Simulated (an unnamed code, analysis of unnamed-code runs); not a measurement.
# The self-interstitial N_i (4-fold void) in GaN (F-43m) at charge −2, part 2 of 2

Aim: the structure, spin and electronic states of N_i (4-fold void) in GaN (F-43m) with charge −2. The model is a cell of 54 host atoms with 1 N put in.

unnamed code; plane-wave PAW DFT, PBE; relaxation and single points of a defect supercell at fixed charge in a uniform background.

So far: The structure; Relaxing the atoms, PBE.

## 2. Relaxing the atoms, PBE (continued)

Level of this step: plane-wave PAW DFT, PBE; relaxation of all atoms of a defect supercell at fixed charge in a uniform background; PAW set soft_1 (unnamed code).

Step by step (22 of 29):

```csv
step,energy less that of the first step (eV),largest force component (eV/Å)
1,0.0000,2.0629
2,-1.8317,2.7966
4,-3.8550,1.3743
5,-4.4797,2.4083
6,-5.1409,1.5932
8,-6.2945,0.7230
9,-6.4512,0.4633
10,-6.4381,0.3474
12,-6.4805,0.1027
13,-6.4842,0.2215
14,-6.4892,0.1170
16,-6.4885,0.6446
17,-6.4968,0.1350
18,-6.4781,0.3543
20,-6.5075,0.2040
21,-6.5127,0.1869
22,-6.5256,0.1016
24,-6.5256,0.1017
25,-6.5256,0.2885
26,-6.5287,0.1449
28,-6.5290,0.0675
29,-6.5305,0.0064
```

Relaxation steps 10, 16, 18, 23, 25, 28 were tried and not accepted.

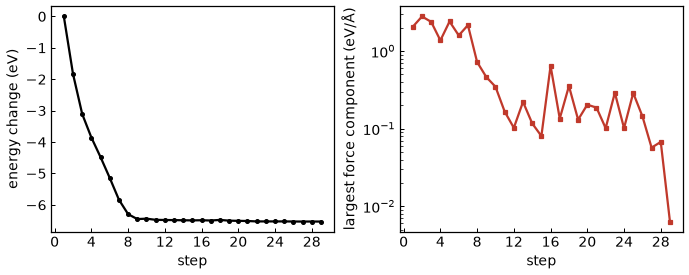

Energy and largest force along the relaxation.

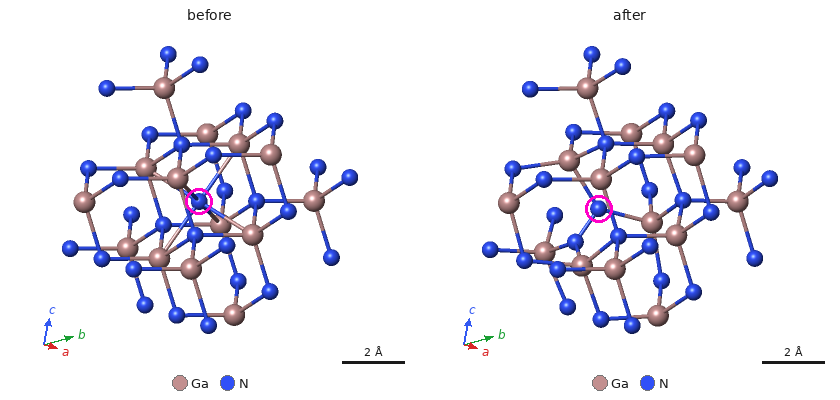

Before and after: the atoms that start within 5 Å of the centre. N55, which moves most, is ringed if it is among them.

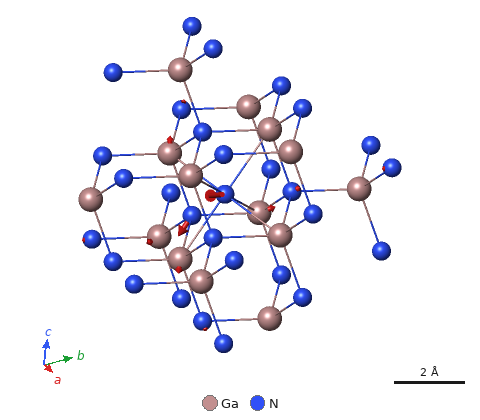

Displacements in the relaxation from the typed sites near the centre, scaled, the mean shift taken out; the longest in the cell stands for 1.64 Å.

The atoms that moved most (Å, from the sites as typed, ahead of the random displacement, the mean shift of all atoms taken out):

```csv
atom,dx,dy,dz,length
N55,-0.453,-1.115,-1.116,1.641
N18,-0.642,0.017,0.023,0.643
Ga5,0.231,-0.040,0.165,0.287
Ga13,0.231,0.082,-0.124,0.274
Ga35,-0.190,0.081,0.165,0.264
Ga17,-0.190,-0.040,-0.123,0.230
N6,0.106,0.059,0.094,0.153
N50,0.105,-0.018,-0.053,0.119
```

The largest force component ends at 0.0064 eV/Å, within the tolerance of 0.01 eV/Å. The energy fell by 6.53 eV, counted from the randomly displaced start.

Neighbours of N55 at the end:

```
atom  distance (Å)
 N18         1.327
Ga13         1.883
 Ga5         1.883
Ga35         2.667
Ga17         2.670
 N14         2.832
 N42         2.835
  N6         2.896
 N50         2.897
```

Among the atoms that came to bonding distance: N18–N55 1.33 Å (from 1.97).

## 3. Single point on the relaxed structure

The relaxed structure is kept and the sampling changed to a 2×2×2 shifted mesh. This run also reports how far each state near the gap is spread, and the spin density at the nuclei.

The sampling is now a 2×2×2 shifted mesh.

qm2_M1.point/input.yaml reads:

```yaml
crystal:
  checkpoint: "../qm2_M1.relax_smeared.run"
  host: checkpoint
total_charge: -2
basis:
  ecutwfc: 420
  xc_grid: 2
hamiltonian:
  xc: pbe
  pseudopotentials: { kind: paw, paw: { folder: soft_1 } }
kpoints:
  mp_grid: { grid: [2, 2, 2], shift: [0.5, 0.5, 0.5] }
magnetization:
  spin_polarized: true
  initial_magnetization: 1
  spin_locking: { lock_magnetization: hard }
scf:
  occupations: { method: fermi_dirac, width: 0.01 }
  max_iter: 80
output:
  forces: true
  eigenvalues: true
  charged_corrections:
    epsilon: 6.0
    static_epsilon: 10.56
    defect_position: [0.166667, 0.833333, 0.833333]
  eigenstates: { localisation: true }
  populations: true
  efg: {}
  band_densities: [{ bands: [v1, v1] }, { bands: [c1, c1] }]
  write_density: true
  write_potential: true
  volumetric_format: npy
checkpoint:
  read: "../qm2_M1.relax_smeared.run"
  write: "../qm2_M1.point.run"
  compress: false
  write_wavefunctions: false
  write_every: 100000
```

Launch:

```sh
$ dft run input.yaml --threads 4 --pin off --max-ram 11304MiB --backend cpu --events-out ev --progress --plain --runs-dir out
```

Numbers of over 12 decimals in the logs are rounded to 6 here.

Output:

```text
[...]
crystal.checkpoint: the structure is that of <dir>, a `relax` run, at its step 29: its result, under pbe at a charge of -2 e; 55 atoms read, 0 with a starting moment; crystal.structure_sha256 for this input is
[...]
Crystal: 55 atoms, lattice volume = 635.339 Å³
Basis set: ecut = 420 eV, 12387 PW (Γ), exchange–correlation on 144×144×144 points (8 copies of the dense FFT grid, shifted against one another)
Bands: 302, of which v1, the nominal top of the filled ones, is band 247 counted from 1 (246 counted from 0)
Symmetry: 1 space group operations
[...]
k-points: 4 of 8 (time reversal used)
[...]
Stability of the state it starts from, as read at its close in the collinear treatment: not read negative (Ritz values of 1 − χ₀K, real part plus size of imaginary part, from 1.1 to 1.3, by its mixing steps under no symmetry); [...]
Starting moments: Σ|m| = 1 μB on 55 of 55 sites; this step starts from the density that it was given
[...]
iter 1 solved again at ethr=8.62e-4 eV; its pass at ethr=3.10e-3 eV (dr2=4.25e0 eV) is discarded
[...]
SCF iter  13: F=-112888.442530 eV  HF=-112888.442530 eV  |F-HF|=2.71e-8  |Δ(HF+E_count)|=   6.79e-8  Δρ=1.04e-6 (↑9.08e-7 ↓1.04e-6)  dr2=5.44e-8  dr2_m=3.69e-10  M=1.000 μB ∫|m|=1.041 μB  ethr=2.03e-11  ⟨swp⟩=14.9  Hψ=17944  notcnv=0
SCF 1 converged in 13 iterations: F = -112888.442530 eV  dr2 = 5.44e-8
[...]
SCF converged after 13 iterations
[...]
Magnetization: 1.0000 μB (247.0000 up, 246.0000 down)
Absolute magnetization: 1.0194 μB (∫|ρ↑−ρ↓|, with the PAW one-centre terms)
[...]
Per-site moments (μB) at R_I (Å): [(0.00192252, 0.811109), (0.014004, 0.811230), (0.00216295, 0.811068), [... 52 left out ...]
Free energy (F): -112888.442530 eV
[...]
Internal energy: -112888.439071 eV  (E = F + TS)
E sigma→0 (E₀):  -112888.440800 eV
Entropy (-TS):   -0.003459 eV (-0.063 meV/atom)
Fermi energy:    12.396111 (↑ 12.615412, ↓ 12.327318) eV
[...]
--- Forces (eV/Å), atoms counted from 1 ---
  atom   1  Ga    -0.34589259     0.02996752    -0.07710784
  atom   2  N      0.01073869    -0.06419654     0.02101243
  [... 2 atoms left out ...]
  atom   5  Ga    -0.62935040     0.71660806    -1.17150240
  atom   6  N      0.13899745     0.06817542     0.26739996
  [... 6 atoms left out ...]
  atom  13  Ga    -0.62300759    -0.71094161     1.17332121
  atom  14  N      0.34875864     0.47487469     0.03099576
  [... 3 atoms left out ...]
  atom  18  N     -3.44683215    -0.01698638    -0.00294154
  [... 4 atoms left out ...]
  atom  23  Ga     0.03661963     0.00101152    -0.24396282
  [... 7 atoms left out ...]
  atom  31  Ga     0.07308702    -0.30199473    -0.06969008
  [... 4 atoms left out ...]
  atom  36  N      0.00590749     0.21579624     0.22626939
  [... 18 atoms left out ...]
  atom  55  N      3.44425970     0.02657986     0.02019640
  max |Σ_I F_I| component: 3.84e-6 eV/Å
--- PAW observables at the nuclei: V_zz in 10²¹ V/m², potentials from the cell's mean, atoms counted from 1 ---
  atom   1  Ga V_zz =    +0.988788   η = 0.9930   by run symmetry: allowed
            electrostatic potential = -4134.143444 V   contact ρ = 191516.165199 e/Å³   contact ρ_s (e/Å³): all electrons +0.496445, valence +0.493124
  [... 6 lines on atoms farther from the defect left out ...]
  atom   5  Ga V_zz =    +5.787802   η = 0.3929   by run symmetry: allowed
[...]
atom   6  N  V_zz =    -2.715464   η = 0.3185   by run symmetry: allowed
[...]
atom  13  Ga V_zz =    +5.722733   η = 0.3986   by run symmetry: allowed
[...]
atom  14  N  V_zz =    -2.299177   η = 0.4374   by run symmetry: allowed
[...]
atom  18  N  V_zz =    -8.562790   η = 0.6441   by run symmetry: allowed
[...]
atom  23  Ga V_zz =    -0.694030   η = 0.9495   by run symmetry: allowed
[...]
atom  31  Ga V_zz =    -0.612631   η = 0.4891   by run symmetry: allowed
[...]
atom  36  N  V_zz =    +0.710734   η = 0.4405   by run symmetry: allowed
[...]
atom  55  N  V_zz =    -8.585960   η = 0.6448   by run symmetry: allowed
[...]
--- Charged-cell corrections in eV (Makov–Payne, q = -2.000 e, ε = 6.000 of the electrons, 10.560 with the ions) ---
[...]
E_corr1          = +1.612631  (monopole, q²α_M/2εL)
  F Makov-Payne    = n/a  (the rows are of the electrons' constant alone; dft place-levels tells what screens the charge)
[...]
--- Band table (eV; the first three rows and the last of 8) ---
[...]
[... further k-points left out ...]
--- Löwdin populations: 55 sites ---
  site symbol       q [e]    m [muB]
     0     Ga     12.2443     0.0094
     1      N      5.7736     0.0172
  [... 2 atoms left out ...]
     4     Ga     12.2647     0.0122
     5      N      5.7779     0.0114
  [... 6 atoms left out ...]
    12     Ga     12.2644     0.0141
    13      N      5.7712     0.0197
  [... 3 atoms left out ...]
    17      N      5.5298     0.1138
  [... 4 atoms left out ...]
    22     Ga     12.2548     0.0110
  [... 7 atoms left out ...]
    30     Ga     12.2541     0.0107
  [... 4 atoms left out ...]
    35      N      5.7631     0.0164
  [... 18 atoms left out ...]
    54      N      5.5306     0.1114
  spilling = 0.001653 (of n_electrons = 493.000000)
--- Band densities, each state counted as filled ---
  window                                       electrons  max residual (eV)  cut levels
  bands: [v1, v1]                    1.000000 + 1.000000             7.6e-5           0
  bands: [c1, c1]                    1.000000 + 1.000000             1.2e-4           0
```

Run time: 3.2 min. Hardware: 4 threads of Arm Neoverse V1, shared host; peak memory 4 GiB; 12 min of CPU time.

Under PBE at a 2×2×2 shifted mesh the largest force component on this structure is 3.45 eV/Å, so it isn't at rest in these settings.

From eigenstates.tsv, first k-point; energies on the run's zero. The participation number counts the atoms that a state is spread over, of 55; bands count from 0.

```
spin  band  energy (eV)  occupation  participation  largest share on  share
down   241        8.822        1.00           33.0               N16   0.07
down   242        9.199        1.00           35.2               N42   0.04
down   243        9.210        1.00           35.6               N50   0.04
down   244       11.541        1.00           52.6               N46   0.03
down   245       11.786        1.00            4.5               N55   0.34
down   246       12.063        1.00            4.6               N18   0.34
down   247       13.082        0.00           50.7              Ga17   0.04
down   248       13.287        0.00           51.2              Ga53   0.03
down   249       13.356        0.00           43.4               Ga5   0.05
down   250       13.376        0.00           48.1              Ga35   0.03
down   251       13.657        0.00           42.9              Ga17   0.05
  up   241        8.793        1.00           33.4               N16   0.06
  up   242        9.169        1.00           35.3               N42   0.04
  up   243        9.181        1.00           35.5               N50   0.04
  up   244       11.495        1.00           52.7               N46   0.03
  up   245       11.694        1.00            4.5               N55   0.35
  up   246       11.827        1.00            4.4               N18   0.36
  up   247       13.030        0.00           50.1              Ga17   0.04
  up   248       13.236        0.00           51.1              Ga53   0.03
  up   249       13.296        0.00           42.7               Ga5   0.05
  up   250       13.321        0.00           48.3               N10   0.03
  up   251       13.614        0.00           42.2              Ga17   0.05
```

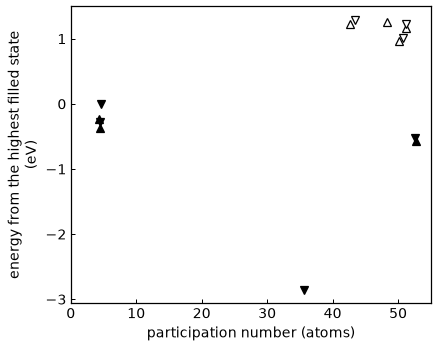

States next to the filling edge at the first k-point: energy against spread. Filled marks are occupied, open marks empty; triangles up and down are the spins.

Löwdin populations of the atoms near the centre, and their excess over far atoms of the same element, which can also hold differences between inequivalent host sites (the log counts sites from 0):

```
atom  distance from the centre (Å)  electrons  excess
 N55                          1.64      5.531  -0.242
 N36                          1.97      5.763  -0.009
 N14                          2.03      5.771  -0.001
  N6                          2.06      5.778   0.005
Ga31                          2.26     12.254  -0.007
Ga23                          2.31     12.255  -0.006
 Ga1                          2.33     12.244  -0.017
 Ga5                          2.33     12.265   0.004
```

The largest moments in the atoms' spheres: N18 0.05, N55 0.05, N42 0.02, N30 0.02, N16 0.02, N14 0.02 μB.

Isotropic hyperfine couplings from the contact spin densities (Fermi contact term with core polarisation, no dipolar part), the largest:

```csv
atom,isotope,distance from the centre (Å),contact spin density (e/Å³),A (MHz)
Ga45,69Ga,6.80,0.713,113.7
Ga39,69Ga,5.10,0.701,111.8
Ga43,69Ga,5.08,0.695,110.7
Ga27,69Ga,5.08,0.688,109.6
Ga35,69Ga,2.47,0.672,107.2
Ga41,69Ga,5.02,0.597,95.2
Ga37,69Ga,3.96,0.594,94.7
Ga25,69Ga,3.89,0.594,94.6
Ga13,69Ga,2.41,0.593,94.5
Ga21,69Ga,3.94,0.592,94.4
```

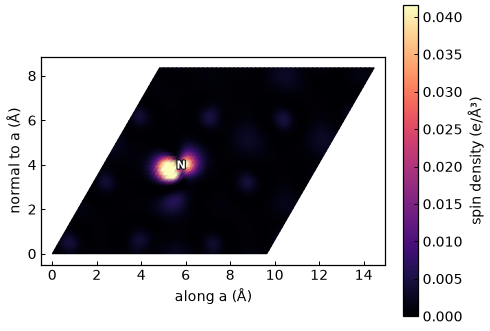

Spin density in the ac plane at fractional y = 0.833, through the centre, with atoms of N within 0.45 Å of it.

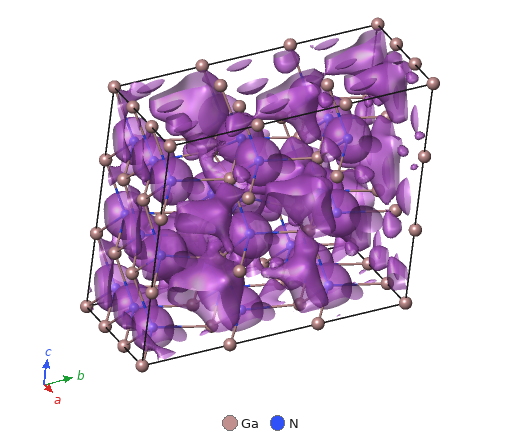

Surface of spin density = 0.0018 e/Å³, which holds about 70 % of the integral of its size. Bonds to atoms that aren't drawn are left out.

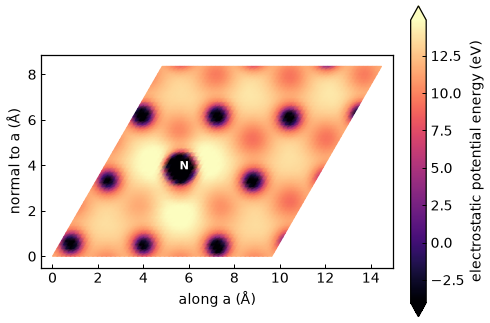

Electrostatic potential energy in the ac plane at fractional y = 0.833, through the centre, with atoms of N within 0.45 Å of it. With pseudopotentials it is smooth inside the atoms' cores, unlike the true potential.

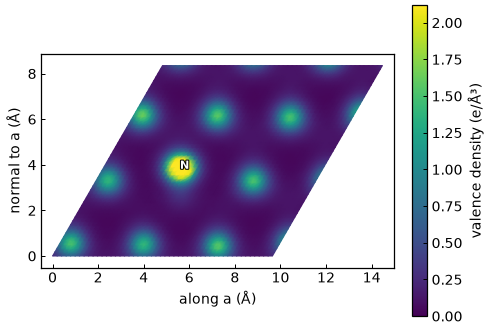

Valence density in the ac plane at fractional y = 0.833, through the centre, with atoms of N within 0.45 Å of it. It is the smooth field of the valence electrons, not physical close to the nuclei.

From the caveats of place-levels on the PBE run of this state at a 2×2×2 shifted mesh, each cut to its opening words:

- charge −2 (1 μB): it parts from the run at its places by a charge that spreads by about 1.9 Å along one vector (1.4 Å or more is wide), by its potential at epsilon 6, taken for [...]
- charge −2 (1 μB): its alignment with the host at atomic sites is doubtful: the mean over the far sites moves by +0.0655 eV from their farther parts to their nearer, more than [...]
- charge −2 (1 μB): the host's ions (past the first shell or, of a walk that freed a part, those that it held) aren't shown at rest: they stand up to 0.255 Å off their sites, 1.05 [...]
- charge −2 (1 μB): the far atoms show a dipole or second moment of the defect's charge, for which the correction takes or leaves out 0.291 eV: further moments aren't read, and [...]
- charge −2 (1 μB): its moments are held at its close (magnetization.spin_locking), by a field of 0.069 eV a Bohr magneton, and its energy and levels are of the state that this [...]

## 4. What came out

```yaml
charge: −2
total_moment: 1.00 μB, locked in the input
energy_gained_in_the_first_finished_relaxation_of_this_state_as_set_up: 6.53 eV, from the start as set up
largest_displacement_from_the_places_given_at_the_start: 1.64 Å
neighbours_of_n55: N 1.33, Ga 1.88, Ga 1.88, Ga 2.67, Ga 2.67, N 2.83, N 2.83 Å
states_at_the_filling_edge: filled in part
```

What this shows: At charge −2 the cell relaxes by 6.53 eV from its start (a figure that depends in part on that start) in its first finished relaxation; after the last one (PBE) atoms stand up to 1.64 Å from the places given at the start. place-levels (PBE) holds charge −2 at 1 μB, and puts (−2/−3) at 1.54 eV (with band filling) above the valence top, with a gap of 1.54 eV. The energy fell by 6.531 eV from the randomly displaced start; against the sites as typed, N55 ends farthest off, by 1.64 Å, once the mean shift is taken out. N55 ends 1.64 Å from where it was put, so the defect's name tells the start alone. Against a neutral run at the same places, place-levels reads the difference in charge as wide (1.94 Å where it is widest against the cell, wide from 1.36 Å); the carrier so read can be that of either run. Under PBE at a 2×2×2 shifted mesh, some levels at the filling edge are filled in part, under a smearing of 0.01 eV. Under PBE the spin or a carrier reads as spread out; as far as it is, those hyperfine couplings shrink as the cell grows and aren't those of a centre alone. What this leaves open: PBE makes the gap too small and tends to spread out bound carriers; force components of up to 3.45 eV/Å remain in a run at the final settings.

[Logs are printed without paths, hosts, clocks, repeated set-up lines and the standing remarks that a program may print on its own settings, such as how far it seeks lower states.]

[Hosts, paths, dates, database ids (printed as entryN), source tags and the programs' standing remarks are cut or masked in the printed files.]

[A defect's name tells the site on which it was built; relaxed atoms can leave that site.]

[For some hosts the program warned that the k-mesh of the response run may be too coarse for force constants and the static dielectric constant; such warnings are not shown here.]
